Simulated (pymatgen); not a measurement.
# X-ray and neutron powder patterns of Ni₃Si

Ni₃Si in the cubic space group Pm3̄m; a = 3.542 Å. The two patterns below are simulations from the same structure, for Mo Kα radiation (0.7107 Å) and neutrons of 1.622 Å (without magnetic scattering). The axis d doesn’t depend on the wavelength, so lines of the same planes stand at the same place.

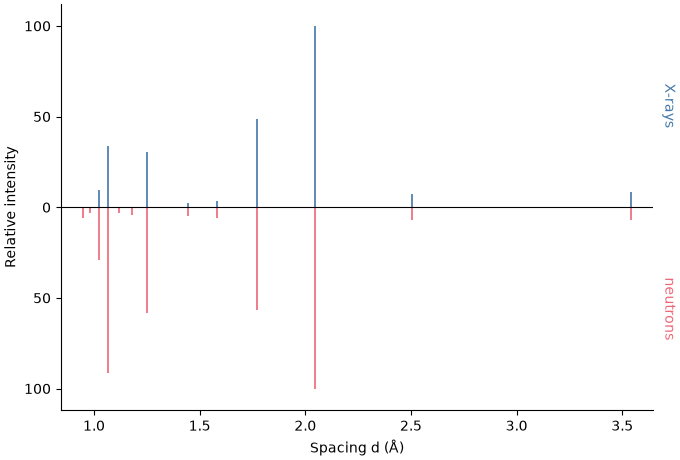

(111), at d = 2.045 Å, is the strongest line with both in the range shown. (311) goes from 34 % with X-rays to 91 % with neutrons. X-rays scatter from electrons, so Ni with 28 of them outweighs Si with 14, and the atoms' scattering falls off towards small d. Neutrons scatter from nuclei, without such a fall-off, and with scattering lengths that have nothing to do with the number of electrons: 10.3 fm for Ni and 4.1 fm for Si. The X-ray pattern was computed with the atoms at rest, the neutron pattern with B factors of 0.7 to 1.0 Å². Both patterns are scaled to their strongest line in the range shown; lines under about 2 % are missing.

Measured cost of the runs behind these results (pymatgen, SiNi3), all on 1 thread of Arm Neoverse V1, shared host:

| run | wall time |
| --- | --- |
| X-ray powder pattern | 1.5 s |
| neutron powder pattern | 1.5 s |
